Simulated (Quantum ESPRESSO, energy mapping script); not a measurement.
**MnS (Browneite): a spin model with pencil and paper**

Given the energies of a few magnetic orders of MnS (Browneite), solve for the couplings by hand and predict the energy of an order left out.

Main program and level: Quantum ESPRESSO 7.5; PBE with U = 6 eV on Mn d, ortho-atomic projectors; plane waves, U on orthogonalised atomic orbitals unless named otherwise, collinear spin, no spin–orbit coupling.

**1. The structure**

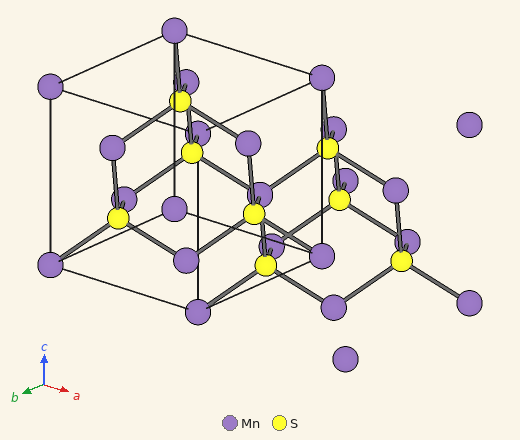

Start, viewed from a free direction; manganese light purple, sulfur yellow. 2×1×1 cells are drawn. This picture shows the conventional cell, with its axes. Bonds to atoms that aren't drawn are left out. Some periodic images of atoms are drawn too.

The potential files are GBRV's for PBE; pw.x takes the functional from them.

**2. Two of the runs**

The parallel order and one order with opposed moments, in one cell and on one mesh:

Contents of pw.in:

```
&control
  calculation = 'scf'
  prefix = 'pw'
  outdir = './tmp/'
  pseudo_dir = './pseudo/'
  verbosity = 'low'
/
&system
  ibrav = 0
  nat = 4
  ntyp = 2
  ecutwfc = 45
  ecutrho = 360
  nbnd = 38
  occupations = 'smearing'
  smearing = 'fd'
  degauss = 0.00367493
  nspin = 2
  starting_magnetization(1) = 0.3000
/
&electrons
  conv_thr = 1.0e-08
  electron_maxstep = 120
  mixing_beta = 0.3
  mixing_mode = 'plain'
/
ATOMIC_SPECIES
  Mn 54.9380 Mn.upf
  S 32.0600 S.upf
CELL_PARAMETERS angstrom
  0.00000000 -2.80000000 -2.80000000
  0.00000000 2.80000000 -2.80000000
  5.60000000 0.00000000 0.00000000
ATOMIC_POSITIONS crystal
  Mn 0.50000000 0.50000000 0.50000000
  Mn 0.00000000 0.00000000 0.00000000
  S 0.00000000 0.50000000 0.75000000
  S 0.50000000 0.00000000 0.25000000
K_POINTS automatic
  5 5 4 0 0 0
HUBBARD {ortho-atomic}
U Mn-3d 6
```

Launch:

```console
> OMP_NUM_THREADS=1 mpirun -n 4 pw.x -nk 4 -in pw.in > pw.out
```

Log:

```text
Program PWSCF v.7.5 starts
[...]
unit-cell volume          =     592.5578 (a.u.)^3
     number of atoms/cell      =            4
[...]
number of electrons       =        42.00
     number of Kohn-Sham states=           38
     kinetic-energy cutoff     =      45.0000  Ry
     charge density cutoff     =     360.0000  Ry
     scf convergence threshold =      1.0E-08
[...]
xc contribution           =     -70.47111321 Ry
     ewald contribution        =    -253.43760863 Ry
     Hubbard energy            =       0.10336727 Ry
     total magnetization       =    10.00 Bohr mag/cell
     absolute magnetization    =    10.00 Bohr mag/cell
     convergence has been achieved in  10 iterations
=------------------------------------------------------------------------------=
   JOB DONE.
=------------------------------------------------------------------------------=
[key lines of the parts left out:]
!    total energy              =    -470.61702162 Ry
the Fermi energy is     7.7729 ev
```

Elapsed: 21 s, on 4 MPI ranks of Arm Neoverse V1, shared host; peak memory 0.51 GiB.

pw.in, as its differences from that of step 2:

```diff
@@ -10,6 +10,6 @@
   nat = 4
-  ntyp = 2
+  ntyp = 3
   ecutwfc = 45
   ecutrho = 360
-  nbnd = 38
+  nbnd = 33
   occupations = 'smearing'
@@ -19,2 +19,3 @@
   starting_magnetization(1) = 0.3000
+  starting_magnetization(2) = -0.3000
 /
@@ -27,3 +28,4 @@
 ATOMIC_SPECIES
-  Mn 54.9380 Mn.upf
+  Mn1 54.9380 Mn.upf
+  Mn2 54.9380 Mn.upf
   S 32.0600 S.upf
@@ -34,4 +36,4 @@
 ATOMIC_POSITIONS crystal
-  Mn 0.50000000 0.50000000 0.50000000
-  Mn 0.00000000 0.00000000 0.00000000
+  Mn1 0.50000000 0.50000000 0.50000000
+  Mn2 0.00000000 0.00000000 0.00000000
   S 0.00000000 0.50000000 0.75000000
@@ -41,2 +43,3 @@
 HUBBARD {ortho-atomic}
-U Mn-3d 6
+U Mn1-3d 6
+U Mn2-3d 6
```

Log:

```text
[banner, memory and clock lines left out]
Program PWSCF v.7.5 starts
[...]
unit-cell volume          =     592.5578 (a.u.)^3
     number of atoms/cell      =            4
[...]
number of electrons       =        42.00
     number of Kohn-Sham states=           33
     kinetic-energy cutoff     =      45.0000  Ry
     charge density cutoff     =     360.0000  Ry
[...]
The total energy is F=E-TS. E is the sum of the following terms:
     one-electron contribution =    -315.36021415 Ry
     hartree contribution      =     168.50317314 Ry
     xc contribution           =     -70.44878272 Ry
     ewald contribution        =    -253.43760863 Ry
     Hubbard energy            =       0.11696642 Ry
     total magnetization       =    -0.00 Bohr mag/cell
     absolute magnetization    =     9.83 Bohr mag/cell
     convergence has been achieved in  12 iterations
[key lines of the parts left out:]
!    total energy              =    -470.62646593 Ry
the Fermi energy is     7.2817 ev
```

The job ended after 24 s (4 MPI ranks; peak memory 0.63 GiB; 96 s of CPU time).

At zero occupation width the energies are -6403.07077 and -6403.19927 eV for 2 Mn atoms, so ΔE = 1000 × (-6403.19927 − (-6403.07077)) / 2 = -64.25 meV a magnetic atom.

**3. The orders used, and who is opposed**

Each order is measured in this way from the parallel run of its own cell. n counts, for a mean magnetic atom, the neighbours of each shell whose moment is opposed.

| order | ΔE (meV) | n at 3.96 Å (of 12) | n at 5.60 Å (of 6) |
| --- | --- | --- | --- |
| compensated +− in cell A | -64.25 | 8 | 0 |
| compensated +− in cell B | -49.43 | 6 | 6 |
| uncompensated ++− in cell C | ? | 6.67 | 2.67 |

Wanted: the couplings, and ΔE of the order “uncompensated ++− in cell C”.

**4. The equations**

With E = −Σ J e·e over ordered pairs of unit vectors, an atom's energy is −Σ J (z − 2n), since each opposed neighbour turns +1 into −1. Against the parallel order, ΔE = 2 Σ n J:

- 16 J₁ = -64.25
- 12 J₁ + 12 J₂ = -49.43

Cramer's rule: the determinant of the left side is D = 192; with the column of each J replaced by the energies it is D₁ = -771.0 and D₂ = -19.88. So J₁ = -4.02 meV and J₂ = -0.104 meV.

**5. The order left out**

ΔE = 13.34 × (-4.02) + 5.34 × (-0.104) = -54.12 meV.

**6. Results**

```
J₁, Mn–Mn at 3.96 Å                 : -4.02 meV
J₂, Mn–Mn at 5.60 Å                 : -0.104 meV
ΔE predicted for the withheld order : -54.1 meV
ΔE of the withheld run              : -54.4 meV
```

**Reading.** The hand solution predicts -54.12 meV and the withheld run gave -54.42 meV, a miss of 0.30 meV on a scale of 64.2 meV, so these shells carry the energies well. A least-squares fit to all 3 orders gives -4.02 and -0.105 meV. This set was picked because its moments stay put and its equations are well conditioned; many sets are less well behaved. Shells left out of the hand model add to these values wherever the orders used reverse them, so each J is partly a sum. A fit with one more shell, at 6.86 Å, gives -4.1, -0.10 and 0.030 meV and 126 K in mean field.

[Logs and program files are shortened in this print: banners, set-up blocks, solver, clock and traceback lines can be left out without a mark of their own.]

[Logs are printed without paths, hosts, clocks, repeated set-up lines and the standing remarks that a program may print on its own settings, such as how far it seeks lower states.]

[Hosts, paths, dates, database ids (printed as entryN), source tags and the programs' standing remarks are cut or masked in the printed files.]

[Where a cell is said to come from a database of computed structures, the database is the Materials Project.]
